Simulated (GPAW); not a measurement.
# Dielectric function and optical constants of BP

Aim: the dielectric function of BP, and the optical constants that follow from it.

Calculated with GPAW 26.7.0; DFT, PBE, plane-wave PAW (GPAW data sets), scalar-relativistic, RPA, optical limit.

### Step 1. Set-up

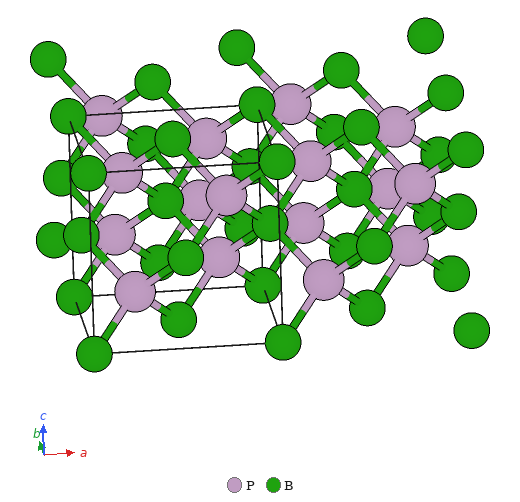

The starting structure, seen slightly off an axis (phosphorus pink, boron green). 2×2×1 cells are drawn. This picture shows the conventional cell, with its axes. Bonds to atoms that aren't drawn are left out. Some periodic images of atoms are drawn too.

As a file:

```xyz
2
Lattice="0.0000 2.2690 2.2690 2.2690 0.0000 2.2690 2.2690 2.2690 0.0000" Properties=species:S:1:pos:R:3 pbc="T T T"
P     3.4035    3.4035    3.4035
B     0.0000    0.0000    0.0000
```

### Step 2. Dielectric function, RPA

Local fields let the induced charge screen the field inside the cell, which as a rule lowers ε, most along directions where the density is uneven.

The input, df.py:

```python
from gpaw.response.df import DielectricFunction

df = DielectricFunction('full.gpw', frequencies={'type': 'nonlinear', 'domega0': 0.03, 'omega2': 8},
                        ecut=50,
                        eta=0.12,
                        nbands=20,
                        txt='df.txt')
for direction in ['x']:
    df.get_dielectric_function(xc='RPA', direction=direction, filename=f'df_{direction}.csv')
```

Launch:

```sh
OMP_NUM_THREADS=1 python df.py
```

Numbers of over 12 decimals in the logs are rounded to 6 here.

What it wrote:

```text
Using integrator: PointIntegrator
NonLinearFrequencyDescriptor(from 0.000 to 52.646 eV, 472 points)
Nonperiodic BCs:  [False False False]
Using integrator: PointIntegrator
NonLinearFrequencyDescriptor(from 0.000 to 52.646 eV, 472 points)
Nonperiodic BCs:  [False False False]

Calculating chi0 body with:
    Ground state adapter containing:
    Number of spins: 1
    Number of kpoints: 2744
    Number of irreducible kpoints: 104
    Number of completely occupied states: 4
    Number of partially occupied states: 4

    Linear response parametrization:
    q_c: [0.0, 0.0, 0.0]
    Number of frequency points: 472
    Planewave cutoff: 50.0
    Number of bands: 20
    Number of planewaves: 15
    Broadening (eta): 0.12

Integrating chi0 body.

Symmetries of q_c:
    Direct symmetries (Uq -> q): 24
    Indirect symmetries (TUq -> q): 24
In total 48 allowed symmetries.

104 groups of equivalent kpoints. 96.209913% reduction.

Integral kind: spectral function

Calculating chi0 optical extensions with:
    Ground state adapter containing:
    Number of spins: 1
    Number of kpoints: 2744
    Number of irreducible kpoints: 104
    Number of completely occupied states: 4
    Number of partially occupied states: 4

    Linear response parametrization:
    Number of frequency points: 472
    Planewave cutoff: 50.0
    Number of bands: 20
    Number of planewaves: 15
    Broadening (eta): 0.12
Integrating chi0 head and wings.

Symmetries of q_c:
    Direct symmetries (Uq -> q): 24
    Indirect symmetries (TUq -> q): 24
In total 48 allowed symmetries.

104 groups of equivalent kpoints. 96.209913% reduction.

Integral kind: spectral function wings
```

It took 3.9 s on 1 thread of Arm Neoverse V2, shared host; peak memory 0.2 GiB.

Read-outs, printed or worked out from the files:

| Item | Value |
| --- | --- |
| electronic dielectric constant ε∞, mean over x, y and z (by symmetry where fewer were run) | 8.941 |
| main peak of Im epsilon, first axis | 5.779 eV |

Some rows of df_x.csv (energy; Re and Im without local fields; Re and Im with them):

```text
0.000000, 9.424710, 0.000000, 8.940619, -0.000000
0.429336, 9.470436, 0.025789, 8.982947, 0.023871
0.878195, 9.620240, 0.055120, 9.121589, 0.051004
1.347938, 9.904441, 0.091877, 9.384497, 0.084967
1.840057, 10.379526, 0.143688, 9.823654, 0.132758
2.356191, 11.161514, 0.229708, 10.545679, 0.211947
2.898142, 12.552159, 0.426402, 11.827587, 0.392710
3.467895, 15.315019, 1.749170, 14.363974, 1.608540
4.067647, 15.990192, 4.654627, 14.970062, 4.283109
4.699832, 16.374481, 8.373868, 15.357879, 7.662097
5.367152, 20.844578, 18.481768, 19.468698, 16.682815
6.072622, -0.756541, 20.075828, -0.353915, 18.616800
6.819608, -10.349807, 14.629327, -9.249920, 14.517404
7.611886, -6.696913, 5.757263, -6.396201, 5.747839
8.453705, -3.680099, 7.459460, -3.010593, 7.041894
9.349861, -5.487376, 4.105554, -5.053999, 4.289166
10.305790, -3.177839, 2.211231, -2.947735, 2.128073
11.327680, -2.532892, 2.177519, -2.335838, 2.236462
12.422601, -2.034937, 1.253206, -1.915507, 1.265780
13.598673, -1.559121, 1.155481, -1.401670, 1.192274
```

The Im ε, E ∥ x has structure finer than the step of the table below, so its rows give means over 1 eV, whole bins alone (the curve runs from 0 to 14.0 eV). Peaks (eV: height): 5.8: 31.3, 6.5: 27.8.

Values under the direct gap are tails of Lorentzian lines. Table of Im ε, E ∥ x by photon energy; means over each step:

```tsv
photon energy (eV)	Im ε, E ∥ x
1	0.0604
2	0.159
3	0.641
4	4.63
5	11.7
6	24.2
7	14.2
8	6.20
9	5.80
10	2.63
11	2.51
12	1.89
13	1.32
```

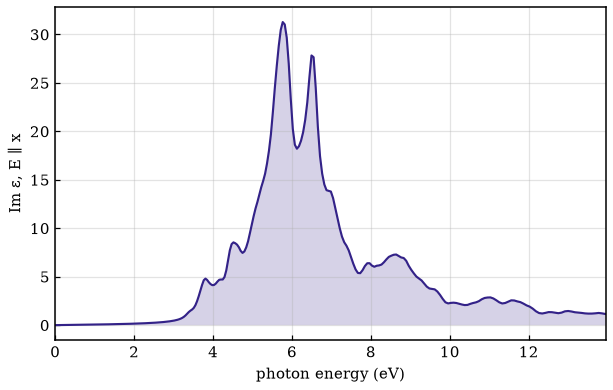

Im ε, E ∥ x against photon energy.

The Re ε, E ∥ x by photon energy:

```tsv
photon energy (eV)	Re ε, E ∥ x
0	8.94
1	9.18
2	10.0
3	12.2
4	14.5
5	18.8
6	-2.27
7	-8.62
8	-3.91
9	-5.27
10	-3.59
11	-2.29
12	-2.65
13	-1.59
```

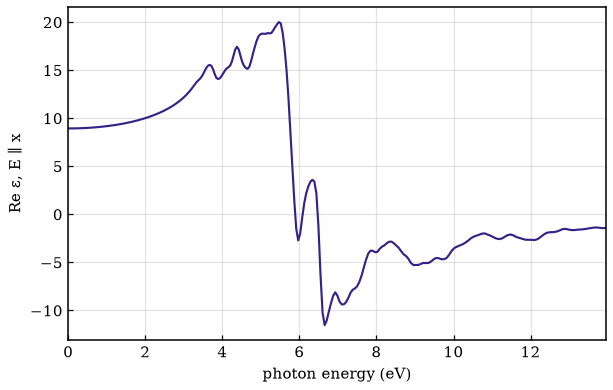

Re ε, E ∥ x, plotted against photon energy.

The Im ε, E ∥ x has structure finer than the step of the table below, so its rows give means over 1 eV, whole bins alone (the curve runs from 0 to 14.0 eV). Peaks (eV: height): without local fields 5.8: 34.3, 6.5: 29.9; with local fields 5.8: 31.3, 6.5: 27.8.

Values under the direct gap are tails of Lorentzian lines. Im ε, E ∥ x against photon energy; means over each step:

```tsv
photon energy (eV)	without local fields	with local fields
1	0.0653	0.0604
2	0.172	0.159
3	0.696	0.641
4	5.05	4.63
5	12.9	11.7
6	26.6	24.2
7	14.2	14.2
8	6.50	6.20
9	5.78	5.80
10	2.61	2.63
11	2.52	2.51
12	1.80	1.89
13	1.28	1.32
```

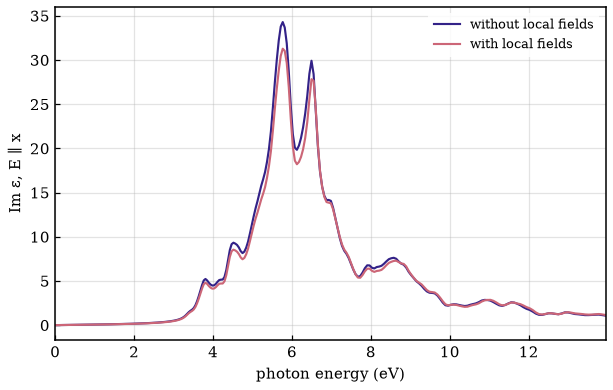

Im ε, E ∥ x against photon energy.

The reflectivity at normal incidence, E ∥ x has structure finer than the step of the table below, so its rows give means over 0.5 eV, whole bins alone (the curve runs from 0 to 14.0 eV). Peaks (eV: height): 5.92: 59.4, 6.66: 66.7, 9.89: 67.9, 11.25: 53.1, 12.26: 64.6.

Reflectivity at normal incidence, E ∥ x against photon energy; means over each step:

```tsv
photon energy (eV)	reflectivity at normal incidence, E ∥ x (%)
0.5	25.0
1.0	25.4
1.5	26.0
2.0	27.0
2.5	28.5
3.0	30.9
3.5	34.6
4.0	35.8
4.5	39.0
5.0	42.8
5.5	50.8
6.0	55.3
6.5	59.5
7.0	64.3
7.5	63.8
8.0	51.3
8.5	49.3
9.0	58.2
9.5	62.4
10.0	64.1
10.5	53.4
11.0	48.3
11.5	50.1
12.0	58.7
12.5	58.1
13.0	51.0
13.5	51.1
```

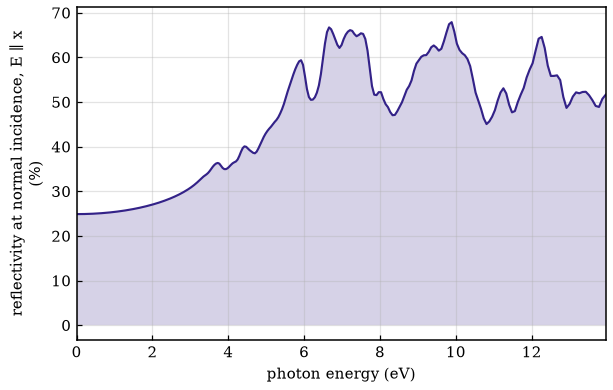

Reflectivity at normal incidence, E ∥ x against photon energy.

The loss function −Im 1/ε at q → 0, E ∥ x has structure finer than the step of the table below, so its rows give means over 1 eV, whole bins alone (the curve runs from 0 to 14.0 eV). Peaks (eV: height): 10.7: 0.244, 13.7: 0.365.

Values under the direct gap are tails of Lorentzian lines. The loss function −Im 1/ε at q → 0, E ∥ x by energy loss; means over each step:

```tsv
energy loss (eV)	loss function −Im 1/ε at q → 0, E ∥ x
1	7.1e-4
2	0.00154
3	0.00382
4	0.0174
5	0.0247
6	0.0394
7	0.0508
8	0.112
9	0.101
10	0.133
11	0.220
12	0.198
13	0.301
```

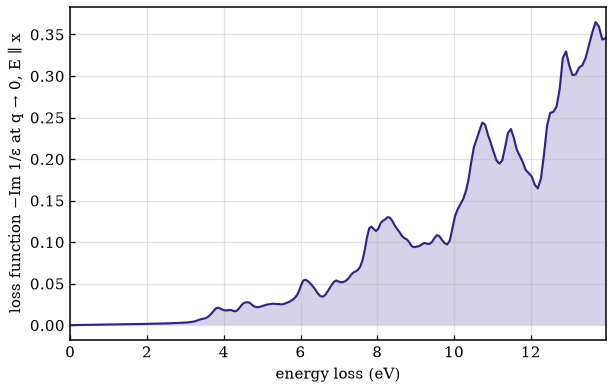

Loss function −Im 1/ε at q → 0, E ∥ x, plotted against energy loss.

Optical constants at common wavelengths, from n + ik = √ε:

```tsv
wavelength (nm)	n	k	R (%)	1/α
1550	3.01	0.008	25.2	16 µm
1064	3.04	0.012	25.5	7.3 µm
800	3.09	0.017	26.1	3.8 µm
633	3.16	0.023	26.9	2.2 µm
450	3.38	0.048	29.5	744 nm
405	3.52	0.073	31.2	442 nm
308	3.87	0.536	35.5	46 nm
```

Below the direct gap, k and the depth come from the tails of the Lorentzian lines, not from transitions.

Rows near the edge hang on the gap, which this functional as a rule makes too small, and phonon-assisted absorption is left out.

### Step 3. Results

| Item | Value |
| --- | --- |
| electronic dielectric constant ε∞, mean over x, y and z (by symmetry where fewer were run) (RPA) | 8.94 |
| main peak of Im epsilon, first axis | 5.78 eV |

In words: At this level (PBE, RPA) BP has ε∞ = 8.94 and n = 3.01 at 1550 nm, and Im ε peaks at 5.8 eV. Local fields change the static value along x from 9.42 to 8.94 (-5 %). Distinct maxima of Im ε, read by a parabola through the highest points, lie at 5.78 eV (31), 6.52 eV (28) and 8.62 eV (7.3). Excitons and phonon-assisted transitions are missing; PBE gaps are as a rule too small, which pulls the onset down and ε∞ up. The sum runs over mesh points, so small or evenly spaced maxima can still be ripples of the mesh.

[Machine, clock and banner lines and Python warnings are left out of the logs.]

[Logs are printed without paths, hosts, clocks, repeated set-up lines and the standing remarks that a program may print on its own settings, such as how far it seeks lower states.]

[Hosts, paths, dates, database ids (printed as entryN), source tags and the programs' standing remarks are cut or masked in the printed files.]
